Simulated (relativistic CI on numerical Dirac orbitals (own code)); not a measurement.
Run report: Cl⁵⁺, relativistic CI calculation

System: Cl⁵⁺.
Method: Dirac-Coulomb-Breit CI, KLI orbitals optimised for each configuration, model QED (radiative potential, 1s self-energy scaled to tabulated hydrogen-like ionisation energies), valence Slater integrals scaled by 0.85, self-excluded LDA correlation energy added to each configuration (relativistic CI on numerical Dirac orbitals, in-house).

Input:
```
atom Cl  Z=17  charge=5  electrons=12
nucleus A=35  rms_radius_fm=3.3654
hamiltonian dirac-coulomb  breit=on  qed=on  c_scale=1
orbitals kli  potential=per-configuration
slater_scale 0.85
correlation lda-sx
mixing on
configurations
  [Ne] 3s2
  [Ne] 3s 3p
  [Ne] 3p2
  [Ne] 3s 3d
  [Ne] 3d2
  [Ne] 3p 3d
  [Ne] 3p 4s
  [Ne] 3s 4s
  [Ne] 3s 4p
  [Ne] 3s 4d
  [Ne] 3d 4s
  [Ne] 3s 4f
  [Ne] 3s 5s
  [Ne] 3s 5p
  [Ne] 3s 5d
  [Ne] 4s2
  [Ne] 3s 5f
  [Ne] 3s 5g
  [Ne] 3s 6s
  [Ne] 3s 6p
  [Ne] 3s 6d
end
```

Launched within a batch (the task file carries these settings):
```bash
python <driver script> task.json out
```

The program writes its results to a structured record and prints no log; tables and figures of this report are taken from that record.

The lowest 30 levels:

| Configuration | Level | E (cm⁻¹) | LS purity (%) | Landé g | Lifetime (s; – stable or not computed) |
| --- | --- | --- | --- | --- | --- |
| 3s² | ¹S₀ | 0 | 97 | – | – |
| 3s 3p | ³P°₀ | 96,750 | 100 | – | – |
| 3s 3p | ³P°₁ | 97,300 | 100 | 1.501 | 2.3×10⁻⁶ |
| 3s 3p | ³P°₂ | 98,440 | 100 | 1.501 | 7.2×10⁰ |
| 3s 3p | ¹P°₁ | 145,000 | 97 | 1.000 | 1.6×10⁻¹⁰ |
| 3p² | ¹D₂ | 229,800 | 77 | 1.006 | 2.1×10⁻⁹ |
| 3p² | ³P₀ | 234,300 | 99 | – | 1.8×10⁻¹⁰ |
| 3p² | ³P₁ | 234,900 | 100 | 1.501 | 1.8×10⁻¹⁰ |
| 3p² | ³P₂ | 236,100 | 98 | 1.494 | 1.7×10⁻¹⁰ |
| 3p² | ¹S₀ | 273,000 | 94 | – | 1.8×10⁻¹⁰ |
| 3s 3d | ³D₁ | 280,000 | 100 | 0.499 | 1.1×10⁻¹⁰ |
| 3s 3d | ³D₂ | 280,000 | 100 | 1.167 | 1.2×10⁻¹⁰ |
| 3s 3d | ³D₃ | 280,100 | 100 | 1.334 | 1.2×10⁻¹⁰ |
| 3s 3d | ¹D₂ | 320,700 | 77 | 1.000 | 6.4×10⁻¹¹ |
| 3p 3d | ³F°₂ | 384,500 | 98 | 0.670 | 8.2×10⁻¹⁰ |
| 3p 3d | ³F°₃ | 385,100 | 100 | 1.083 | 8.4×10⁻¹⁰ |
| 3p 3d | ³F°₄ | 385,900 | 100 | 1.250 | 8.3×10⁻¹⁰ |
| 3p 3d | ¹D°₂ | 389,900 | 99 | 0.997 | 1.5×10⁻¹⁰ |
| 3p 3d | ³P°₂ | 408,300 | 94 | 1.483 | 9.9×10⁻¹¹ |
| 3p 3d | ³P°₁ | 408,900 | 93 | 1.439 | 9.7×10⁻¹¹ |
| 3p 3d | ³P°₀ | 409,300 | 100 | – | 9.9×10⁻¹¹ |
| 3p 3d | ³D°₁ | 410,900 | 94 | 0.561 | 6.9×10⁻¹¹ |
| 3p 3d | ³D°₂ | 411,100 | 95 | 1.185 | 6.9×10⁻¹¹ |
| 3p 3d | ³D°₃ | 411,200 | 100 | 1.334 | 6.8×10⁻¹¹ |
| 3s 4s | ³S₁ | 412,700 | 100 | 2.002 | 4.9×10⁻¹¹ |
| 3s 4s | ¹S₀ | 423,900 | 100 | – | 6.0×10⁻¹¹ |
| 3p 3d | ¹F°₃ | 439,400 | 95 | 1.000 | 6.4×10⁻¹¹ |
| 3p 3d | ¹P°₁ | 446,100 | 78 | 1.000 | 7.0×10⁻¹¹ |
| 3s 4p | ³P°₀ | 457,900 | 99 | – | 2.4×10⁻¹⁰ |
| 3s 4p | ³P°₁ | 458,000 | 99 | 1.500 | 2.4×10⁻¹⁰ |

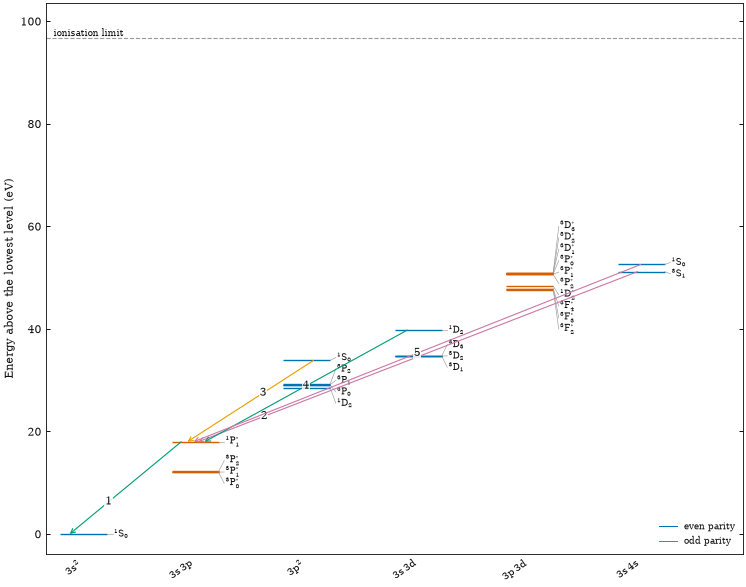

Levels of Cl VI (Cl⁵⁺) with 5 numbered transitions. Rates are at computed energies, in the length gauge.

| No. | Upper | Lower | Type | λ (vacuum) | A (s⁻¹) |
| --- | --- | --- | --- | --- | --- |
| 1 | 3s 3p ¹P°₁ | 3s² ¹S₀ | E1 | 68.97 nm | 6.2×10⁹ |
| 2 | 3s 4s ³S₁ | 3s 3p ¹P°₁ | E1 | 37.36 nm | 2.1×10⁶ |
| 3 | 3p² ¹S₀ | 3s 3p ¹P°₁ | E1 | 78.12 nm | 5.5×10⁹ |
| 4 | 3s 3d ¹D₂ | 3s 3p ¹P°₁ | E1 | 56.90 nm | 1.6×10¹⁰ |
| 5 | 3s 4s ¹S₀ | 3s 3p ¹P°₁ | E1 | 35.85 nm | 1.7×10¹⁰ |

Line 5 has the largest rate; it falls in the extreme ultraviolet region.

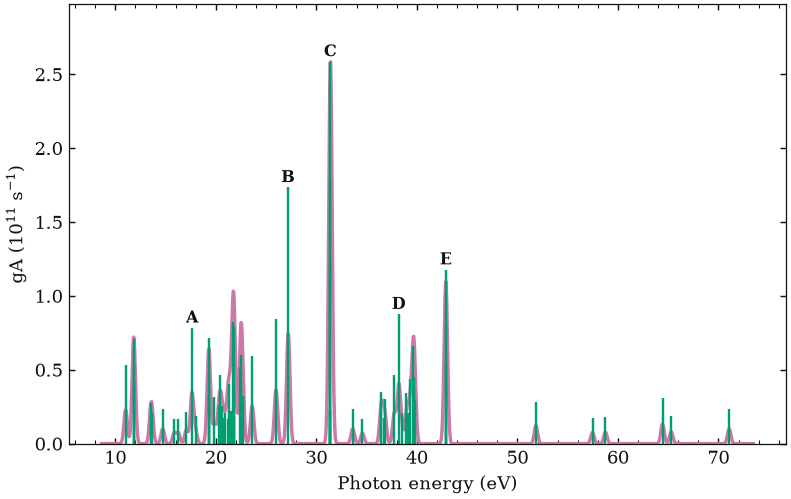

The stronger electric dipole lines (weighted rates gA) for Cl⁵⁺. The envelope is a Gaussian of full width 0.4 eV, scaled to the tallest stick. A: 3d² ¹G₄ → 3p 3d ¹F°₃, 17.62 eV, gA = 7.8×10¹⁰ s⁻¹; B: 3s 4f ¹F°₃ → 3s 3d ¹D₂, 27.20 eV, gA = 1.7×10¹¹ s⁻¹; C: 3s 4f ³F°₄ → 3s 3d ³D₃, 31.40 eV, gA = 2.6×10¹¹ s⁻¹; D: 3s 5f ¹F°₃ → 3s 3d ¹D₂, 38.20 eV, gA = 8.8×10¹⁰ s⁻¹; E: 3s 5f ³F°₄ → 3s 3d ³D₃, 42.88 eV, gA = 1.2×10¹¹ s⁻¹. The strongest, C, lies in the extreme ultraviolet region.

Summary:

```
           quantity                      value
            outcome                  converged
       lowest level                    3s² ¹S₀
first excited level    3s 3p ³P°₀, 96,751 cm⁻¹
  ionisation energy                  96.690 eV
    levels computed                         86
     SCF iterations                        171
           hardware  1 CPU thread, shared host
          wall time                      1.2 s
```

Remarks:

Limits: configurations can be misplaced by up to about 7 % of their energy; only a limited list of configurations is included, so lower levels can be missing; only lines among the lowest 85 of 86 levels are drawn.
